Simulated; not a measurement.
## CuI (F-43m): how ε∞ follows the gap

The empty bands of CuI (F-43m) are shifted up rigidly by Δ, and ε∞ is computed for each shift.

It takes space group F-43m (No. 216, cubic). The conventional cell has a = 6.063 Å, b = 6.063 Å, c = 6.063 Å, α = 90.00°, β = 90.00°, γ = 90.00°. Around I on site a lie 4 Cu at 2.63 Å. Cu on site c has 4 I at 2.63 Å as nearest neighbours.

Method: PBE, independent particles, k-mesh 6×6×6 with interpolation inside its cells, Gaussian parameter 0.1 eV.

Launch of the response step: `dft run input.yaml --threads 4 --pin off --max-ram 8192MiB --backend cpu --events-out ev --progress --plain --runs-dir out`. The series took 45 s in all, on 4 threads of Intel(R) Xeon(R) Processor @ 2.70GHz (shared host).

| Δ (eV) | ε∞ |
| --- | --- |
| 0.00 | 6.796 |
| 0.40 | 6.338 |
| 0.80 | 5.963 |
| 1.20 | ? |
| 1.60 | 5.377 |
| 2.00 | 5.140 |

With one effective transition at E₀ and fixed dipole strength, ε∞ − 1 = A/(E₀ + Δ), so 1/(ε∞ − 1) is linear in Δ.

Working, on the rows shown:

| x = Δ (eV) | y = 1/(ε∞ − 1) |
| --- | --- |
| 0 | 0.172533 |
| 0.4 | 0.187336 |
| 0.8 | 0.201491 |
| 1.6 | 0.228467 |
| 2 | 0.241546 |

Means: x̄ = 0.96, ȳ = 0.20627. Σ(x − x̄)(y − ȳ) = 0.09465, Σ(x − x̄)² = 2.752. Slope = 0.09465 / 2.752 = 0.03439; intercept = ȳ − slope · x̄ = 0.17326. Turned back into ε∞, the line misses the rows shown by at most 0.024.

**Question.** Predict the last column of the withheld row from the fit.

**Answer.** At x = 1.2 the line gives y = 0.21453, that is 5.661. The run gave 5.647, so the interpolation is off by 0.014, 0.9 % of the range in the table.

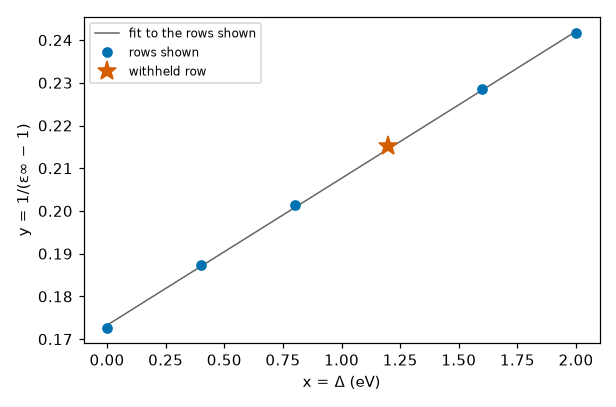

Refitted with all rows, the slope is 0.03444 and the intercept 0.17332. These give E₀ = intercept/slope = 5.0 eV, far above the least direct gap of 1.12 eV: most of the screening comes from transitions well over the edge. Over the first step ε∞ falls by 17 % per eV. The cell comes from an older database entry, whose edges can be off by a per cent or so. Excitons are left out and so are local fields; PBE gaps are as a rule too small. Spin-orbit coupling is left out.
